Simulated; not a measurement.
# PbO: from ε₂ to the dielectric constant ε∞

Litharge (PbO), space group P4/nmm (No. 129), with a = 3.990 Å and c = 5.010 Å. The response was computed with PBE, from independent transitions between the bands, on a mesh of 8 × 8 × 8 k-points, with Gaussian lines of 0.25 eV full width. The field points across the optic axis.

All transitions between bands add to the electrons' share of the dielectric constant, ε∞, each weighted by the inverse of its energy.

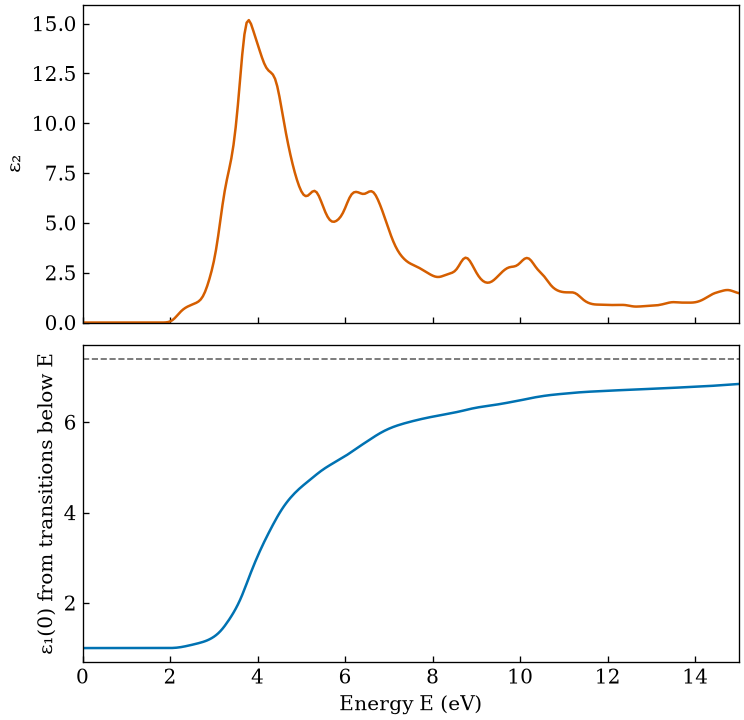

The lower curve adds up the transitions by ε₁(0) = 1 + (2/π) ∫ ε₂(E)/E dE, from zero to the energy on the axis. The dashed line marks where the run's own curve of ε₁ starts, 7.39. Half of what exceeds 1 is reached at 4.6 eV; transitions above 8 eV add 1.27. The integral ends at 6.85; the missing 0.54 belongs to transitions beyond the plot. Weighted with E instead of 1/E, the same integral counts electrons: up to 15 eV it comes to 5.7 electrons for each PbO.

Local fields, left out here, as a rule lower ε∞. The attraction between electron and hole is left out; it would move strength to lower energies. Two errors of the gap work against each other: PBE as a rule makes it too small, and leaving out spin–orbit coupling, which is sizeable for Pb, as a rule makes it too large.

Cost of the run (SCF and optical response, PBE, PbO, 4 atoms, k-mesh 6×6×5, cutoff 420 eV, dense mesh 8×8×8): 20 s of wall time on 4 threads of Arm Neoverse V2, shared host.
